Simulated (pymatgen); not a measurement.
# What a change of the lattice constants does to the lines of Eu

Eu, cubic, space group Im3̄m (No. 229), a = 4.606 Å. Kinematic patterns for Mo Kα radiation (0.7107 Å), computed for this cell and for copies with all axes scaled by +0.5 % and +2.0 %.

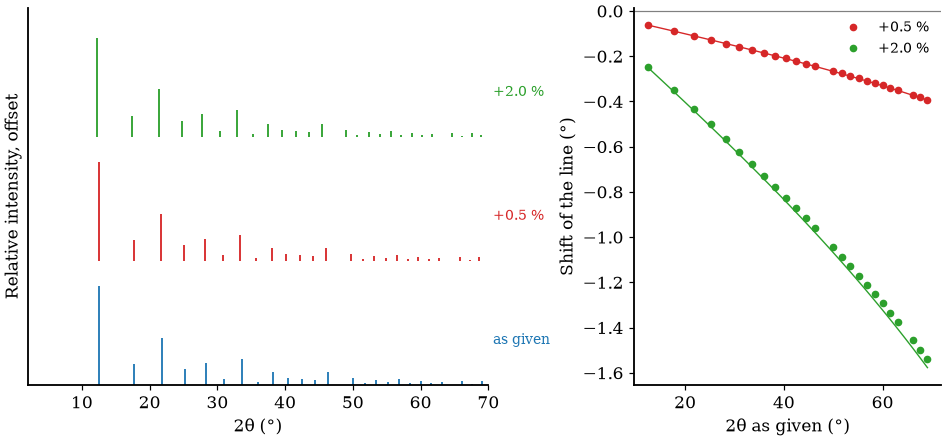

When every axis grows by 2.0 %, (110) at 12.53° moves by −0.25° and (721) at 69.08° by −1.54°. Differentiating Bragg's law gives Δ(2θ) = −2 tan θ · Δd/d (the curves on the right), so the same strain shifts lines at high angles most. That's why lattice constants are best taken from them.

Measured cost of the runs behind these results (pymatgen, X-ray powder pattern, Eu): 3 runs, 2 to 2.1 s each, on 1 thread of Arm Neoverse N1, shared host.
